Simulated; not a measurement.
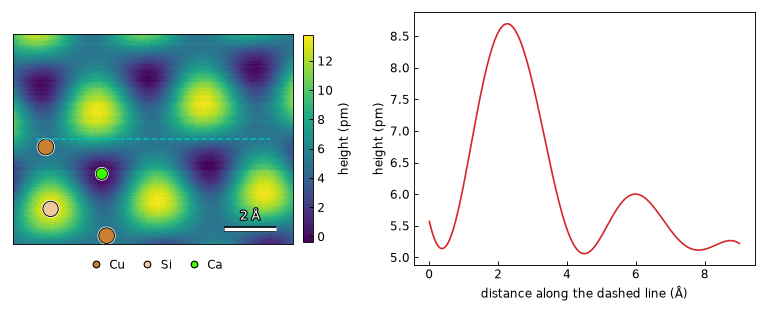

Constant-current image at a set point of 3.6 × 10⁻⁶ e/Å³ of CaCuSi(001) (P-6m2 bulk, the cell from a database of computed structures, not from a measurement, 7 atomic planes (those closer than 0.6 Å count as one), 12 Å, SiCu-terminated, slab composition Si4Cu4Ca3), sample bias −0.50 V. The atoms seen from above are drawn over one corner (deeper ones smaller). The right panel is the profile along the dashed line. Noise was added to mimic a scan.

The STM signal is simulated in the Tersoff–Hamann approximation. Bias windows are sharp sums over the levels of the k mesh.

Method: DFT PBE, scalar-relativistic, plane waves, PAW. Cutoff 420 eV, 15 × 15 k-points, Gaussian smearing 0.1 eV, dipole correction. The slab is a cut without reconstruction beyond its cell, at the source's lattice constants, with its lower half held fixed and the rest relaxed. No spin polarisation. The run warns that the functional's potential is rough in the thin density of the vacuum, where the tip is; weak contrasts and barriers may feel it.

Which atoms or sites appear bright, which dark, and how strong is the contrast?

The brightest spots lie over the top Si atoms; the darkest points are over the sites above the Ca atoms 1.9 Å below the top plane. The corrugation is 13 pm at a mean tip height of 4.5 Å.

Of two timed runs behind this (inputs of 11 atoms), the shorter took 3.4 min of wall time and the longer 4.8 min, on one thread of AMD EPYC 7R43 (Zen 3). For example: PBE relaxation, 4.8 min. Launch command: `dft run input.yaml --threads 1 --pin off --max-ram 2211MiB --backend cpu --events-out ev --progress --plain --runs-dir out`. The hosts were shared, so the times are rough. The program was a development build.
